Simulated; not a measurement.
# CrTe2: geometry relaxation (part 1 of 3)

- system: CrTe2 (slab, 3 atoms in the cell)
- method: DFT PBE+D3(BJ), scalar-relativistic, plane waves, PAW, spin-polarised

The structure derives from a Materials Project entry. Figures and captions count atoms from 1; the log counts them from 0 in places.

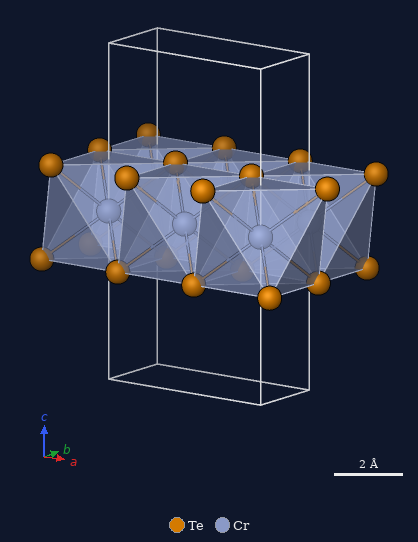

The structure as given in the input (polyhedral view of the 2 × 1 repeat of the cell, with the vacuum cut short, seen slightly off an axis; polyhedra are completed across the faces of the cell).

### Input
```yaml
crystal:
  lattice:
    - [3.748402251, 0.0, 0.0]
    - [-1.8742011255, 3.2462115729, 0.0]
    - [0.0, 0.0, 32.2204258476]
  atoms:
    - { symbol: Te, position: [0.3333333333, 0.6666666667, 0.4517353846], spin: -0.14 }
    - { symbol: Cr, position: [0.0, 0.0, 0.5], spin: 2.9 }
    - { symbol: Te, position: [0.6666666667, 0.3333333333, 0.5482646154], spin: -0.14 }
  periodic: [true, true, false]
basis:
  ecutwfc: 420
kpoints:
  mp_grid: { grid: [15, 15, 1] }
hamiltonian:
  xc: pbe
  dispersion: d3bj
scf:
  occupations: { method: gaussian, width: 0.1 }
output:
  forces: true
  stress: true
  eigenvalues: true
  populations: true
  write_density: true
  write_potential: true
  elf: true
  volumetric_format: npy
magnetization:
  spin_polarized: true
relax:
  adjacent_minimum: "off"
  f_tol: 0.005
  max_steps: 80
  cell: { stress_2d_tol: 0.02 }
```

Hardware: 2 threads of Intel Xeon (Sapphire Rapids), 64 GiB of memory available, shared host.

Launch command:
```bash
dft run input.yaml --threads 2 --pin off --max-ram 5120MiB --backend cpu --events-out ev --progress --plain --runs-dir out
```

### Output
```
Engine: dft, x86_64-unknown-linux-gnu
Pseudopotentials: kind: paw
Pseudopotential: Te, paw, valence charge 16, recommended cutoff 420 eV (normal), Te.paw
Pseudopotential: Cr, paw, valence charge 14, recommended cutoff 420 eV (normal), Cr.paw
Functional definition: PBE
  parameter kappa = 0.804
  parameter beta = 0.06672455060314922
  exchange = pbe_x(kappa = kappa, mu = beta*pi^2/3)
  correlation = pbe_c(beta = beta)
Crystal: 3 atoms, lattice volume = 392.062 Å³
Basis set: ecut = 420 eV, 7715 PW (Γ), exchange–correlation on 54×54×432 points (8 copies of the dense FFT grid, shifted against one another)
Bands: 30, of which v1, the nominal top of the filled ones, is band 23 counted from 1 (22 counted from 0)
Symmetry: 12 space group operations
Space group: P-3m1 (ITA 164), of the structure as read, at distance tolerance 7.3e-5 Å
Magnetic group: BNS 164.85 (UNI 1315), of the structure as read, at distance tolerance 7.3e-5 Å
k-points: 27 of 225
Non-local potential: Te, projectors of the file, l = 0: 2, l = 1: 2, l = 2: 2, l = 3: 2
Non-local potential: Cr, projectors of the file, l = 0: 3, l = 1: 2, l = 2: 3, l = 3: 1
PAW form: soft (Blöchl's): semilocal exchange-correlation on the pseudo side does not see the compensation charge
PAW one-centre angular grid: Te, 590 points (default); XC on 64 Gauss nodes
PAW one-centre angular grid: Cr, 590 points (default); XC on 64 Gauss nodes
Initial density: superposition of atomic densities (neutral atoms: chi_scale 0, normalization atom)
Starting moments: Σ|m| = 3.18 μB on 3 of 3 sites
Initial wavefunctions: pseudopotential atomic-orbital guess
Functional: x = pbe(κ = 0.804, μ = 0.2195149727645171), c = pbe(β = 0.06672455060314922)
SCF iter   1: F=—  HF=-17339.629403 eV  |F-HF|=—  |Δ(HF+E_count)|=         —  Δρ=1.76e-2 (↑1.76e-2 ↓1.30e-2)  dr2=3.57e0  dr2_m=8.79e-2  M=2.231 μB ∫|m|=2.938 μB  β_m=0.30  ethr=3.10e-3  ⟨swp⟩=16.0  Hψ=11709  notcnv=0
Mixer restart at iter 1: flushing history
preconditioner: auto → LDOS  [metal: Δε(μ)=0.025 eV  Ē_g=7.914 eV  σ=0.100 eV  W_gap=0.14  n_scr=18 (ndim 8)  ℏωp=8.0 eV  f_vac=0.768  D(μ)=2.21/eV (n_scr^D=10)]
spin=Collinear: LDOS preconditioning applied to the charge; magnetization (m = ρ↑ − ρ↓) channel mixes plain (no charge-response kernel on spin).
SCF iter   2: F=—  HF=-17339.103785 eV  |F-HF|=—  |Δ(HF+E_count)|=   5.26e-1  Δρ=8.60e-3 (↑7.62e-3 ↓8.60e-3)  dr2=9.58e-1  dr2_m=4.23e-2  M=2.249 μB ∫|m|=3.021 μB  β_m=0.44  ethr=3.10e-3  ⟨swp⟩=3.6  Hψ=3660  notcnv=0  defer=115
SCF iter   3: F=—  HF=-17339.145331 eV  |F-HF|=—  |Δ(HF+E_count)|=   4.15e-2  Δρ=3.63e-3 (↑2.82e-3 ↓3.63e-3)  dr2=3.86e-2  dr2_m=2.82e-2  M=2.293 μB ∫|m|=3.122 μB  β_m=0.63  ethr=2.08e-3  ⟨swp⟩=3.0  Hψ=2675  notcnv=0  defer=115
SCF iter   4: F=—  HF=-17339.185544 eV  |F-HF|=—  |Δ(HF+E_count)|=         —  Δρ=1.89e-3 (↑1.89e-3 ↓1.73e-3)  dr2=2.40e-3  dr2_m=1.13e-2  M=2.339 μB ∫|m|=3.266 μB  β_m=0.63  ethr=8.38e-5  ⟨swp⟩=3.1  Hψ=3877  notcnv=0  defer=120
SCF iter   5: F=—  HF=-17339.185435 eV  |F-HF|=—  |Δ(HF+E_count)|=   1.09e-4  Δρ=8.68e-4 (↑8.68e-4 ↓5.17e-4)  dr2=6.62e-4  dr2_m=1.68e-3  M=2.342 μB ∫|m|=3.286 μB  β_m=0.82  ethr=5.22e-6  ⟨swp⟩=3.3  Hψ=3441  notcnv=0  defer=120
SCF iter   6: F=—  HF=-17339.185050 eV  |F-HF|=—  |Δ(HF+E_count)|=   3.85e-4  Δρ=8.08e-5 (↑8.08e-5 ↓3.77e-5)  dr2=5.10e-5  dr2_m=7.08e-6  M=2.337 μB ∫|m|=3.291 μB  β_m=0.83  ethr=1.44e-6  ⟨swp⟩=3.6  Hψ=3214  notcnv=0  defer=120
SCF iter   7: F=—  HF=-17339.185064 eV  |F-HF|=—  |Δ(HF+E_count)|=   1.39e-5  Δρ=3.15e-5 (↑3.15e-5 ↓1.22e-5)  dr2=5.54e-6  dr2_m=1.33e-6  M=2.338 μB ∫|m|=3.293 μB  β_m=0.82  ethr=1.11e-7  ⟨swp⟩=3.6  Hψ=3141  notcnv=0  defer=120
SCF iter   8: F=—  HF=-17339.185064 eV  |F-HF|=—  |Δ(HF+E_count)|=   4.51e-7  Δρ=8.74e-6 (↑8.74e-6 ↓5.54e-6)  dr2=1.54e-7  dr2_m=1.74e-7  M=2.338 μB ∫|m|=3.293 μB  β_m=0.88  ethr=1.21e-8  ⟨swp⟩=3.6  Hψ=3078  notcnv=0  defer=120
SCF iter   9: F=—  HF=-17339.185065 eV  |F-HF|=—  |Δ(HF+E_count)|=   1.82e-7  Δρ=2.09e-6 (↑2.09e-6 ↓1.83e-6)  dr2=1.38e-8  dr2_m=1.17e-8  M=2.338 μB ∫|m|=3.293 μB  β_m=0.83  ethr=3.35e-10  ⟨swp⟩=3.1  Hψ=3340  notcnv=0  defer=120
iter 10 did not close the SCF: its close was put off until two iterations running show no level that it waits for move by more than its bar (scf_convergence_deferred on its scf_iter line)
SCF iter  10: F=-17339.185065 eV  HF=-17339.185065 eV  |F-HF|=3.92e-9  |Δ(HF+E_count)|=  1.93e-10  Δρ=2.59e-7 (↑2.54e-7 ↓2.59e-7)  dr2=7.54e-11  dr2_m=2.07e-10  M=2.338 μB ∫|m|=3.293 μB  β_m=0.91  ethr=3.00e-11  ⟨swp⟩=23.5  Hψ=16026  notcnv=0
iter 11 did not close the SCF: its close was put off until two iterations running show no level that it waits for move by more than its bar (scf_convergence_deferred on its scf_iter line)
SCF iter  11: F=-17339.185065 eV  HF=-17339.185065 eV  |F-HF|=3.27e-11  |Δ(HF+E_count)|=   3.78e-9  Δρ=1.55e-7 (↑1.55e-7 ↓7.44e-8)  dr2=3.47e-10  dr2_m=9.38e-12  M=2.338 μB ∫|m|=3.293 μB  β_m=0.83  ethr=1.00e-12  ⟨swp⟩=8.5  Hψ=9486  notcnv=0
SCF iter  12: F=-17339.185065 eV  HF=-17339.185065 eV  |F-HF|=7.64e-11  |Δ(HF+E_count)|=  1.64e-10  Δρ=7.05e-8 (↑7.05e-8 ↓2.69e-8)  dr2=4.75e-11  dr2_m=2.22e-12  M=2.338 μB ∫|m|=3.293 μB  ethr=1.00e-12  ⟨swp⟩=7.4  Hψ=8249  notcnv=0
SCF 1 converged in 12 iterations: F = -17339.185065 eV  dr2 = 4.75e-11
  greatest PAW one-centre occupation: 1.000 electrons in one spin orbital (limit 2), on the Cr atom at site 1 (counted from 0), in its partial waves of l = 0
relax step   1: F+E_penalty+E_count = -17339.18506455 eV  Δ(F+E_penalty+E_count) = +0.000e0 eV  max|allowed force component| = 4.879e-1 eV/Å  Δτ_max = 0.0000 Å  P = -0.709 N/m  Ω = 392.062 Å³  fix = [c, alpha, beta]  reactions: c +0.000 N/m  (12 SCF iters, dr2 threshold 1.00e-7 eV, accepted)
Crystal: 3 atoms, lattice volume = 373.977 Å³
Basis set: ecut = 420 eV, 7235 PW (Γ), exchange–correlation on 54×54×432 points (8 copies of the dense FFT grid, shifted against one another)
Initial density: handed on by an earlier stage of this run
Starting moments: Σ|m| = 3.18 μB on 3 of 3 sites; this step starts from the density that it was given
Initial wavefunctions: those handed on with the density
iter 1 solved again at ethr=7.59e-5 eV; its pass at ethr=3.10e-3 eV (dr2=3.49e-2 eV) is discarded
SCF iter   1: F=—  HF=-17339.190041 eV  |F-HF|=—  |Δ(HF+E_count)|=         —  Δρ=3.31e-3 (↑3.12e-3 ↓3.31e-3)  dr2=3.53e-2  dr2_m=2.27e-2  M=2.476 μB ∫|m|=3.442 μB  β_m=0.30  ethr=7.59e-5  ⟨swp⟩=3.0  Hψ=12364  notcnv=0
preconditioner: auto → LDOS  [metal: Δε(μ)=0.005 eV  Ē_g=7.500 eV  σ=0.100 eV  W_gap=0.03  n_scr=18 (ndim 8)  ℏωp=8.1 eV  f_vac=0.759  D(μ)=1.60/eV (n_scr^D=8)]
spin=Collinear: LDOS preconditioning applied to the charge; magnetization (m = ρ↑ − ρ↓) channel mixes plain (no charge-response kernel on spin).
SCF iter   2: F=—  HF=-17339.198648 eV  |F-HF|=—  |Δ(HF+E_count)|=   8.61e-3  Δρ=2.34e-3 (↑2.28e-3 ↓2.34e-3)  dr2=1.64e-2  dr2_m=1.24e-2  M=2.479 μB ∫|m|=3.451 μB  β_m=0.64  ethr=7.59e-5  ⟨swp⟩=1.9  Hψ=1924  notcnv=0
SCF iter   3: F=—  HF=-17339.207951 eV  |F-HF|=—  |Δ(HF+E_count)|=   9.30e-3  Δρ=2.67e-4 (↑2.32e-4 ↓2.67e-4)  dr2=9.96e-4  dr2_m=1.34e-4  M=2.485 μB ∫|m|=3.476 μB  β_m=0.60  ethr=3.56e-5  ⟨swp⟩=2.9  Hψ=2932  notcnv=0
SCF iter   4: F=—  HF=-17339.207815 eV  |F-HF|=—  |Δ(HF+E_count)|=   1.36e-4  Δρ=1.77e-4 (↑1.77e-4 ↓6.94e-5)  dr2=1.04e-4  dr2_m=4.03e-5  M=2.487 μB ∫|m|=3.481 μB  β_m=0.65  ethr=2.17e-6  ⟨swp⟩=3.0  Hψ=3007  notcnv=0
SCF iter   5: F=—  HF=-17339.207834 eV  |F-HF|=—  |Δ(HF+E_count)|=   1.92e-5  Δρ=3.82e-5 (↑3.82e-5 ↓1.93e-5)  dr2=5.24e-6  dr2_m=1.29e-6  M=2.486 μB ∫|m|=3.480 μB  β_m=0.63  ethr=2.25e-7  ⟨swp⟩=3.4  Hψ=3529  notcnv=0  defer=2
SCF iter   6: F=—  HF=-17339.207838 eV  |F-HF|=—  |Δ(HF+E_count)|=   3.53e-6  Δρ=9.93e-6 (↑9.93e-6 ↓8.50e-6)  dr2=1.28e-7  dr2_m=2.36e-7  M=2.486 μB ∫|m|=3.481 μB  β_m=0.77  ethr=1.14e-8  ⟨swp⟩=3.0  Hψ=3249  notcnv=0  defer=2
iter 7 did not close the SCF: its close was put off until two iterations running show no level that it waits for move by more than its bar (scf_convergence_deferred on its scf_iter line)
SCF iter   7: F=-17339.207839 eV  HF=-17339.207839 eV  |F-HF|=8.80e-8  |Δ(HF+E_count)|=   1.28e-6  Δρ=2.89e-6 (↑2.89e-6 ↓2.26e-6)  dr2=3.30e-8  dr2_m=1.74e-8  M=2.486 μB ∫|m|=3.481 μB  β_m=0.78  ethr=2.78e-10  ⟨swp⟩=17.5  Hψ=17281  notcnv=0
iter 8 did not close the SCF: its close was put off until two iterations running show no level that it waits for move by more than its bar (scf_convergence_deferred on its scf_iter line)
SCF iter   8: F=-17339.207839 eV  HF=-17339.207839 eV  |F-HF|=5.55e-9  |Δ(HF+E_count)|=   1.18e-7  Δρ=1.04e-6 (↑1.04e-6 ↓5.94e-7)  dr2=1.19e-8  dr2_m=1.05e-9  M=2.486 μB ∫|m|=3.482 μB  β_m=0.80  ethr=7.18e-11  ⟨swp⟩=10.8  Hψ=11488  notcnv=0
SCF iter   9: F=-17339.207839 eV  HF=-17339.207839 eV  |F-HF|=8.40e-10  |Δ(HF+E_count)|=   4.29e-9  Δρ=1.49e-7 (↑1.49e-7 ↓1.15e-7)  dr2=8.67e-11  dr2_m=4.31e-11  M=2.486 μB ∫|m|=3.482 μB  ethr=2.60e-11  ⟨swp⟩=9.3  Hψ=10194  notcnv=0
SCF 2 converged in 9 iterations: F = -17339.207839 eV  dr2 = 8.67e-11
relax step   2: F+E_penalty+E_count = -17339.20783905 eV  Δ(F+E_penalty+E_count) = -2.277e-2 eV  max|allowed force component| = 5.944e-1 eV/Å  Δτ_max = 0.1944 Å  P = -2.099 N/m  Ω = 373.977 Å³  energy of the carried Pulay correction = +7.624e-4 eV  fix = [c, alpha, beta]  reactions: c -0.000 N/m  (9 SCF iters, dr2 threshold 3.00e-7 eV, accepted)
Crystal: 3 atoms, lattice volume = 371.897 Å³
Basis set: ecut = 420 eV, 7139 PW (Γ), exchange–correlation on 54×54×432 points (8 copies of the dense FFT grid, shifted against one another)
iter 1 solved again at ethr=1.03e-5 eV; its pass at ethr=3.10e-3 eV (dr2=4.73e-3 eV) is discarded
SCF iter   1: F=—  HF=-17339.259843 eV  |F-HF|=—  |Δ(HF+E_count)|=         —  Δρ=1.90e-3 (↑1.90e-3 ↓1.59e-3)  dr2=6.01e-3  dr2_m=8.56e-3  M=2.443 μB ∫|m|=3.346 μB  β_m=0.30  ethr=1.03e-5  ⟨swp⟩=3.6  Hψ=11274  notcnv=0
preconditioner: auto → LDOS  [metal: Δε(μ)=0.074 eV  Ē_g=7.648 eV  σ=0.100 eV  W_gap=0.40  n_scr=18 (ndim 8)  ℏωp=8.2 eV  f_vac=0.766  D(μ)=1.61/eV (n_scr^D=8)]
spin=Collinear: LDOS preconditioning applied to the charge; magnetization (m = ρ↑ − ρ↓) channel mixes plain (no charge-response kernel on spin).
SCF iter   2: F=—  HF=-17339.261178 eV  |F-HF|=—  |Δ(HF+E_count)|=   1.33e-3  Δρ=1.23e-3 (↑1.23e-3 ↓1.14e-3)  dr2=2.43e-3  dr2_m=3.95e-3  M=2.444 μB ∫|m|=3.345 μB  β_m=0.59  ethr=1.03e-5  ⟨swp⟩=1.7  Hψ=1878  notcnv=0
SCF iter   3: F=—  HF=-17339.263410 eV  |F-HF|=—  |Δ(HF+E_count)|=   2.23e-3  Δρ=2.86e-4 (↑2.86e-4 ↓1.70e-4)  dr2=1.02e-4  dr2_m=1.56e-4  M=2.444 μB ∫|m|=3.335 μB  β_m=0.60  ethr=5.28e-6  ⟨swp⟩=3.3  Hψ=3127  notcnv=0
SCF iter   4: F=—  HF=-17339.263394 eV  |F-HF|=—  |Δ(HF+E_count)|=   1.65e-5  Δρ=4.12e-5 (↑2.11e-5 ↓4.12e-5)  dr2=6.84e-6  dr2_m=2.12e-6  M=2.444 μB ∫|m|=3.335 μB  β_m=0.65  ethr=2.22e-7  ⟨swp⟩=3.1  Hψ=3322  notcnv=0
SCF iter   5: F=—  HF=-17339.263404 eV  |F-HF|=—  |Δ(HF+E_count)|=   1.03e-5  Δρ=1.64e-5 (↑1.64e-5 ↓8.55e-6)  dr2=1.46e-6  dr2_m=3.04e-7  M=2.444 μB ∫|m|=3.334 μB  β_m=0.68  ethr=1.49e-8  ⟨swp⟩=3.6  Hψ=3427  notcnv=0
SCF iter   6: F=—  HF=-17339.263404 eV  |F-HF|=—  |Δ(HF+E_count)|=   6.65e-7  Δρ=4.85e-6 (↑4.85e-6 ↓2.90e-6)  dr2=5.24e-8  dr2_m=4.50e-8  M=2.444 μB ∫|m|=3.334 μB  β_m=0.74  ethr=3.17e-9  ⟨swp⟩=3.2  Hψ=3252  notcnv=0
iter 7 did not close the SCF: its close was put off until two iterations running show no level that it waits for move by more than its bar (scf_convergence_deferred on its scf_iter line)
SCF iter   7: F=-17339.263404 eV  HF=-17339.263404 eV  |F-HF|=2.49e-8  |Δ(HF+E_count)|=   3.93e-8  Δρ=9.35e-7 (↑9.35e-7 ↓7.33e-7)  dr2=1.83e-9  dr2_m=1.98e-9  M=2.444 μB ∫|m|=3.334 μB  β_m=0.83  ethr=1.14e-10  ⟨swp⟩=16.1  Hψ=15350  notcnv=0
iter 8 did not close the SCF: its close was put off until two iterations running show no level that it waits for move by more than its bar (scf_convergence_deferred on its scf_iter line)
SCF iter   8: F=-17339.263404 eV  HF=-17339.263404 eV  |F-HF|=2.08e-9  |Δ(HF+E_count)|=   2.39e-8  Δρ=2.92e-7 (↑2.92e-7 ↓1.12e-7)  dr2=5.68e-10  dr2_m=4.90e-11  M=2.444 μB ∫|m|=3.334 μB  β_m=0.88  ethr=3.99e-12  ⟨swp⟩=9.3  Hψ=10506  notcnv=0
SCF iter   9: F=-17339.263404 eV  HF=-17339.263404 eV  |F-HF|=5.82e-11  |Δ(HF+E_count)|=   2.39e-9  Δρ=6.73e-8 (↑6.73e-8 ↓4.19e-8)  dr2=4.06e-11  dr2_m=2.63e-12  M=2.444 μB ∫|m|=3.334 μB  ethr=1.24e-12  ⟨swp⟩=8.1  Hψ=9560  notcnv=0
SCF 3 converged in 9 iterations: F = -17339.263404 eV  dr2 = 4.06e-11
relax step   3: F+E_penalty+E_count = -17339.26340450 eV  Δ(F+E_penalty+E_count) = -5.557e-2 eV  max|allowed force component| = 9.215e-2 eV/Å  Δτ_max = 0.0706 Å  P = -0.711 N/m  Ω = 371.897 Å³  energy of the carried Pulay correction = +8.523e-4 eV  fix = [c, alpha, beta]  reactions: c -0.000 N/m  (9 SCF iters, dr2 threshold 3.00e-7 eV, accepted)
Crystal: 3 atoms, lattice volume = 367.346 Å³
Basis set: ecut = 420 eV, 7091 PW (Γ), exchange–correlation on 54×54×432 points (8 copies of the dense FFT grid, shifted against one another)
iter 1 solved again at ethr=2.15e-6 eV; its pass at ethr=3.10e-3 eV (dr2=9.88e-4 eV) is discarded
```

The PBE+D3(BJ) cell relaxation behind this (3 atoms in its input) needed 3.2 min of wall time on 2 threads of Intel Xeon Platinum 8488C (Sapphire Rapids). The machine was shared with other jobs. The program was a development build.
